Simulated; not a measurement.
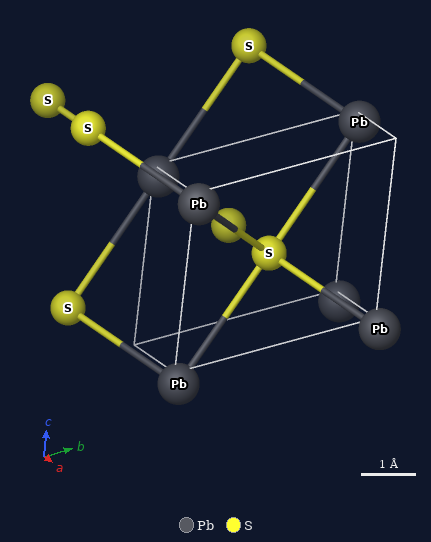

**Figure 1.** The input geometry (ball-and-stick view of the reduced cell, seen slightly off an axis; bonded neighbours outside the cell are drawn too).

# Run report: PbS, GW calculation

System: PbS (2 atoms in the cell).
Method: G0W0 on PBE, plane waves, PAW, no spin polarisation.

The structure derives from a Materials Project entry. The geometry comes from this level: r2scan-rvv10. It belongs to a series of runs on one base structure; here: bands and screening cutoff.

The input:
```yaml
crystal:
  lattice:
    - [2.1005109211, 1.2127305457, 3.430189919]
    - [-2.1005109211, 1.2127305457, 3.430189919]
    - [0.0, -2.4254610915, 3.430189919]
  atoms:
    - { symbol: Pb, position: [0.9781436725, 0.9781436725, 0.9781436725] }
    - { symbol: S, position: [0.4774576575, 0.4774576575, 0.4774576575] }
kpoints:
  mp_grid: { grid: [4, 4, 4] }
hamiltonian:
  xc: pbe
scf:
  occupations: { method: fixed }
gw:
  n_empty_bands: 388
  ecut_chi: 220
  qp_bands: [v2, c2]
  qp_kpoints: band_edges
  screening: { model: contour_deformation }
```

Hardware: 2 threads of AMD EPYC (Zen 3), 64 GiB of memory available, shared host.

Command:
```bash
dft run input.yaml --threads 2 --pin off --max-ram 2211MiB --backend cpu --events-out ev --progress --plain --runs-dir out
```

The program's output:
```
Engine: dft, x86_64-unknown-linux-gnu
Pseudopotentials: kind: paw
Pseudopotential: Pb, paw, valence charge 14, recommended cutoff 420 eV (normal), Pb.paw
Pseudopotential: S, paw, valence charge 6, recommended cutoff 420 eV (normal), S.paw
Functional definition: PBE
  parameter kappa = 0.804
  parameter beta = 0.06672455060314922
  exchange = pbe_x(kappa = kappa, mu = beta*pi^2/3)
  correlation = pbe_c(beta = beta)
Crystal: 2 atoms, lattice volume = 52.427 Å³
Basis set: ecut = 420 eV, 965 PW (Γ)
Bands: 14, of which v1, the nominal top of the filled ones, is band 10 counted from 1 (9 counted from 0)
Symmetry: 6 space group operations
Space group: R3m (ITA 160), of the structure as read, at distance tolerance 3.7e-5 Å
k-points: 13 of 64 (time reversal used)
Non-local potential: Pb, projectors of the file, l = 0: 2, l = 1: 2, l = 2: 2, l = 3: 2
Non-local potential: S, projectors of the file, l = 0: 2, l = 1: 2, l = 2: 2
PAW form: soft (Blöchl's): semilocal exchange-correlation on the pseudo side does not see the compensation charge
PAW one-centre angular grid: Pb, 590 points (default); XC on 64 Gauss nodes
PAW one-centre angular grid: S, 110 points (default); XC on 64 Gauss nodes
Initial density: superposition of atomic densities (neutral atoms: chi_scale 0, normalization atom), corrected by the library's trained network
Initial wavefunctions: pseudopotential atomic-orbital guess
Functional: x = pbe(κ = 0.804, μ = 0.2195149727645171), c = pbe(β = 0.06672455060314922)
SCF iter   1: F=—  HF=-12809.548279 eV  |F-HF|=—  |Δ(HF+E_count)|=         —  Δρ=1.02e-3  dr2=7.49e-4  ethr=1.77e-3  ⟨swp⟩=4.8  Hψ=890  notcnv=0  defer=18
preconditioner: auto → none  [insulator: Δε(μ)=0.382 eV  Ē_g=15.460 eV  n_scr=14 (ndim 8)  ℏωp=22.9 eV  f_vac=0.000  ε∞_Penn≈3.2]
SCF iter   2: F=—  HF=-12809.547029 eV  |F-HF|=—  |Δ(HF+E_count)|=   1.25e-3  Δρ=6.21e-4  dr2=1.93e-4  ethr=3.75e-6  ⟨swp⟩=2.4  Hψ=453  notcnv=0  defer=21
SCF iter   3: F=—  HF=-12809.547002 eV  |F-HF|=—  |Δ(HF+E_count)|=   2.69e-5  Δρ=2.99e-4  dr2=2.11e-5  ethr=9.65e-7  ⟨swp⟩=2.0  Hψ=223  notcnv=0  defer=19
SCF iter   4: F=—  HF=-12809.547035 eV  |F-HF|=—  |Δ(HF+E_count)|=   3.35e-5  Δρ=1.55e-4  dr2=1.51e-5  ethr=1.06e-7  ⟨swp⟩=2.0  Hψ=326  notcnv=0  defer=17
SCF iter   5: F=—  HF=-12809.547028 eV  |F-HF|=—  |Δ(HF+E_count)|=   6.93e-6  Δρ=4.68e-5  dr2=1.40e-6  ethr=7.54e-8  ⟨swp⟩=2.2  Hψ=292  notcnv=0  defer=15
SCF iter   6: F=-12809.547028 eV  HF=-12809.547028 eV  |F-HF|=5.73e-8  |Δ(HF+E_count)|=   5.79e-7  Δρ=1.02e-5  dr2=7.07e-8  ethr=5.00e-10  ⟨swp⟩=4.2  Hψ=899  notcnv=0
SCF 1 converged in 6 iterations: F = -12809.547028 eV  dr2 = 7.07e-8
  greatest PAW one-centre occupation: 0.982 electrons in one spin orbital (limit 2), on the Pb atom at site 0 (counted from 0), in its partial waves of l = 2
NSCF: frozen V_eff on 13 k-points
G₀W₀ screening: q 1/13
G₀W₀ screening: q 2/13 (q-point 5)
G₀W₀ screening: q 3/13 (q-point 2)
G₀W₀ screening: q 4/13
G₀W₀ screening: q 5/13 (q-point 6)
G₀W₀ screening: q 6/13 (q-point 9)
G₀W₀ screening: q 7/13 (q-point 10)
G₀W₀ screening: q 8/13 (q-point 11)
G₀W₀ screening: q 9/13 (q-point 12)
G₀W₀ screening: q 10/13 (q-point 3)
G₀W₀ screening: q 11/13 (q-point 7)
G₀W₀ screening: q 12/13 (q-point 8)
G₀W₀ screening: q 13/13
G₀W₀ self-energy: k 1/5
G₀W₀ self-energy: k 2/5
G₀W₀ self-energy: k 3/5
G₀W₀ self-energy: k 4/5
G₀W₀ self-energy: k 5/5
NSCF: frozen V_eff on 1 k-points
SCF converged after 6 iterations
Free energy (F): -12809.547028 eV
Harris-Foulkes:  -12809.547028 eV  (|F-HF|=5.73e-8)
Internal energy: -12809.547028 eV  (E = F + TS)
E sigma→0 (E₀):  -12809.547028 eV
Fermi energy:    8.371894 eV
--- Per-component energies (eV) ---
  E_band       = -56.426467
  E_kinetic    = 393.596680
  E_local      = -1225.030901  (includes V_loc(G=0)·N_el)
  E_nonlocal   = 378.523006
  E_hartree    = 476.129783
  E_xc         = -318.587644
  E_vxc        = -220.554267  (∫ρ·V_xc dr)
  E_paw        = -11003.290353  (= ΣΔE_a)
  E_vpaw       = -335.212083  (= ΣTr[D̂ρ^β])
  E_aug_tail   = 0.000053  (compensation charges beyond the density's cutoff)
  E_ewald      = -1510.887651
  E_smearing   = -0.000000  (= −TS)
  E_closure    = 0.000000  (closes the sum)
  Σ components = -12809.547028   (vs F -12809.547028, Δ=0.00e0)
--- Band table (eV; the first three rows and the last of 13) ---
  k-point 0: bands = ["-8.4491", "-8.4491", "-8.4491", "-8.4334", "-8.4334", "-5.1819", "2.3366", "6.2211", "6.2212", "6.2212", "13.5731", "13.5735", "13.5735", "15.0848"]
  k-point 1: bands = ["-8.4525", "-8.4525", "-8.4471", "-8.4228", "-8.4227", "-4.6837", "0.9309", "6.3799", "6.3799", "7.2108", "10.7297", "11.5907", "11.5907", "15.2294"]
  k-point 2: bands = ["-8.4666", "-8.4665", "-8.4459", "-8.4012", "-8.4011", "-3.9542", "-0.4394", "6.6082", "6.6082", "8.3719", "8.7469", "10.3432", "10.3433", "17.0229"]
  k-point 12: bands = ["-8.4666", "-8.4666", "-8.4459", "-8.4011", "-8.4011", "-3.9543", "-0.4394", "6.6084", "6.6084", "8.3713", "8.7476", "10.3433", "10.3433", "17.0228"]
--- G₀W₀: contour deformation, 8 samples at zero and on the imaginary axis and 1 off it, 64 q-points, 388 empty bands' worth ---
  eigenvalues of the whole cell's RPA ε∞ on this k-mesh (on a slab, of 1 + 4πα/V) = 65.1856, 65.5069, 65.5069; static W/v taken at q = 0 is 0.015291
  bands read: the sum over 398 bands ends inside a degenerate multiplet in 2 slots, whose members it reads at an even weight; the widest, k=0: bands 398 to 399 (counted from 1) at 1/2 each
  gw.qp_kpoints: band_edges: 5 of 13 stored k-points solved, in 1 pass; an edge of the gap read off the rows below is read off those points alone
    valence top: of the k-points left out ik 1 came nearest to being solved in a further pass, in band 10 (counted from 1, as in the quasiparticle table): it holds the edge there only if its correction is more favourable than any solved in that band by at least 1.161 eV; those differ by 0.009 eV
    conduction bottom: of the k-points left out ik 1 came nearest to being solved in a further pass, in band 11 (counted from 1, as in the quasiparticle table): it holds the edge there only if its correction is more favourable than any solved in that band by at least 1.982 eV; those differ by 0.127 eV
    ik  band        ε_KS         Σx   Σc(E_QP)       V_xc       Z   E_QP_lin       E_QP  E_QP is
     2     9      6.6082   -17.9282     2.3507   -15.1015  0.6796     6.0931     6.1322  root
     2    10      8.3719   -17.7424     0.7901   -16.4954  0.7129     7.8798     7.9148  root
     2    11      8.7469    -7.8088    -3.6129   -11.2009  0.7417     8.5295     8.5262  root
     2    12     10.3432    -8.2136    -3.8820   -11.9997  0.7340    10.2482    10.2473  root
     5     9      6.4884   -17.6263     2.3310   -14.8218  0.6792     5.9753     6.0148  root
     5    10      7.5769   -16.7973     1.0916   -15.2453  0.7069     7.0811     7.1166  root
     5    11      9.8094    -9.1238    -3.6996   -12.6518  0.7276     9.6395     9.6377  root
     5    12     10.8123    -8.7978    -3.9733   -12.7029  0.7263    10.7445    10.7441  root
     8     9      6.4884   -17.6265     2.3310   -14.8219  0.6793     5.9754     6.0149  root
     8    10      7.5770   -16.7972     1.0914   -15.2454  0.7069     7.0813     7.1166  root
     8    11      9.8094    -9.1240    -3.6995   -12.6519  0.7274     9.6395     9.6377  root
     8    12     10.8123    -8.7978    -3.9733   -12.7029  0.7263    10.7446    10.7441  root
    11     9      3.9812   -16.1528     3.3502   -12.3639  0.6306     3.5145     3.5426  root
    11    10      7.3554   -17.8873     1.6607   -15.7610  0.6964     6.8516     6.8898  root
    11    11     10.5650    -8.5357    -4.0287   -12.4707  0.7271    10.4722    10.4713  root
    11    12     13.0301    -8.2611    -4.8594   -13.0165  0.6904    12.9272    12.9262  root
    12     9      6.6084   -17.9284     2.3507   -15.1017  0.6796     6.0932     6.1323  root
    12    10      8.3713   -17.7307     0.7875   -16.4865  0.7130     7.8796     7.9146  root
    12    11      8.7476    -7.8206    -3.6105   -11.2100  0.7416     8.5298     8.5265  root
    12    12     10.3433    -8.2136    -3.8820   -11.9997  0.7340    10.2482    10.2474  root
```

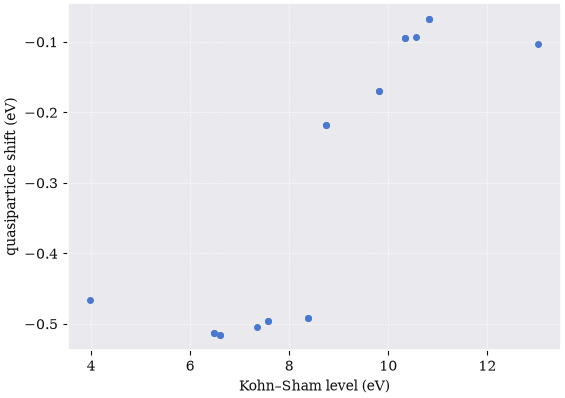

**Figure 2.** Quasiparticle corrections (linearised) against the Kohn–Sham levels, for the bands and k-points computed. On this mesh the gap goes from 0.38 to 0.61 eV.

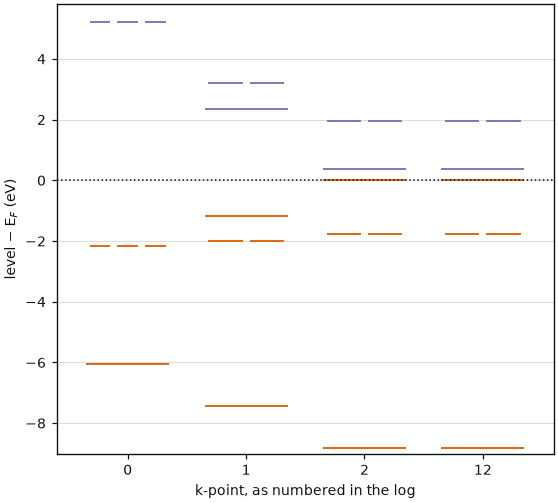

**Figure 3.** Kohn–Sham levels near the Fermi level (dotted) at the few k-points that the log prints; levels within 0.02 eV of each other stand side by side. Among these points the highest filled and lowest empty levels are 0.38 eV apart, which is the gap on the mesh.

Summary:

- outcome: converged
- space group (tolerance 0.01 Å): R3m (160)
- electrons treated: 20
- free energy: −12809.5470 eV
- Fermi energy: 8.372 eV
- gap on the k-point mesh: 0.38 eV
- quasiparticle gap on the mesh: 0.61 eV
- wall time: 3.8 min (CPU time 7.5 min)
- peak memory: 0.82 GiB

Notes:

The GW levels are not extrapolated in basis or mesh. Spin–orbit coupling is left out, which matters for Pb.
